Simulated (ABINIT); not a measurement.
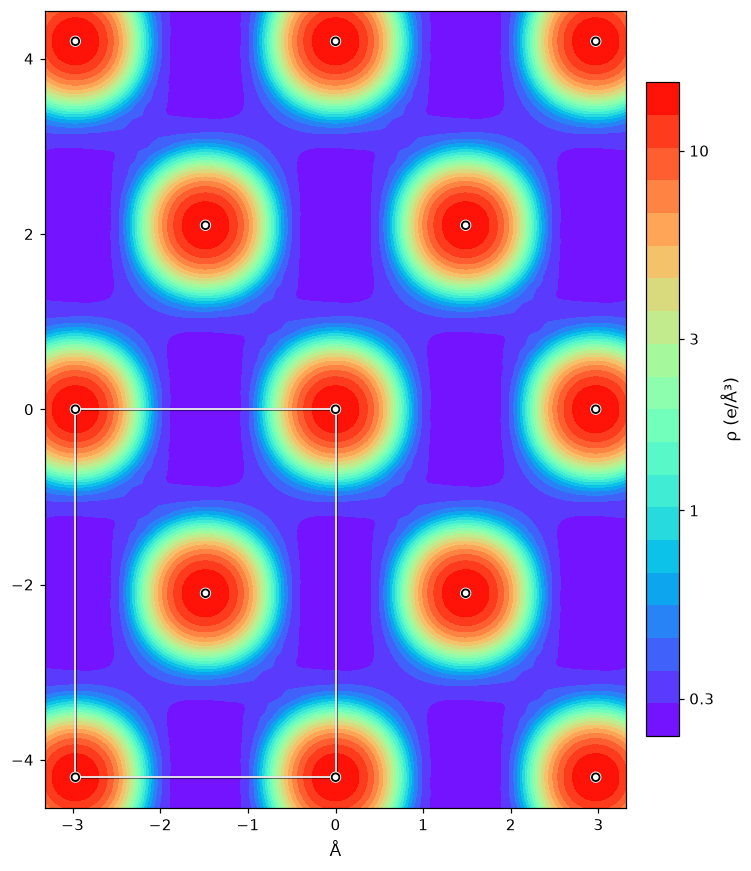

The picture shows: Cr. Valence charge density (pseudo) on the (011̄) plane of the conventional cell. Circles mark the nuclei in the plane (Cr).

Space group Im-3m; a structure from a database of computed crystals, not necessarily the ambient phase; computed pressure about −29 GPa in this cell; spin-polarised.

Computed with ABINIT Kohn-Sham DFT of a periodic cell, r2SCAN, JTH PAW PBE v2.0 in ABINIT.

Core electrons are frozen (PAW), and the valence fields are smoothed inside the atomic spheres.

Input

```
# Pseudopotentials
pp_dirpath "./"
pseudos "Cr.GGA_PBE-JTH.xml"

# Structure
acell 3*1.0 Angstrom
rprim
    -1.4844496776     1.4844496776     1.4844496776
     1.4844496776    -1.4844496776     1.4844496776
     1.4844496776     1.4844496776    -1.4844496776
ntypat 1
znucl 24
natom 1
typat 1
xred
     0.0000000000     0.0000000000     0.0000000000

# Plane-wave basis
ecut 28.0
pawecutdg 50.0

# k points
kptopt 1
ngkpt 10 10 10
nshiftk 1
shiftk 0.0 0.0 0.0

# Exchange and correlation
ixc -497498
usekden 1
pawxcdev 0

# Bands and occupations
nband 12
occopt 3
tsmear 0.05 eV

# Spin
nsppol 2
spinat
     0.0000000000     0.0000000000     3.0000000000

# SCF cycle
nstep 100
tolvrs 1.0e-7

# Output
iomode 3
prtwf 0
prteig 0
prtebands 0
enunit 1
prtden 1
prtvha 1
prtvclmb 1
prtpot 1
```

Command:

```sh
abinit run.abi > log 2>&1
```

Below, planes, directions and counts refer to the conventional cell (a = 2.97 Å, b = 2.97 Å, c = 2.97 Å, α = 90.00°, β = 90.00°, γ = 90.00°).

Q: Interpret the plot.

A:
- Atoms in the plane: Cr.
- Cr–Cr (2.57 Å): ρ is about 0.32 e/Å³ halfway.
- Between the atoms the lowest density in this plane is 0.24 e/Å³.

Run time: the r2SCAN single point behind this took 4.1 min of wall time on one thread of Arm Neoverse V1. The host was shared, so the time is rough.
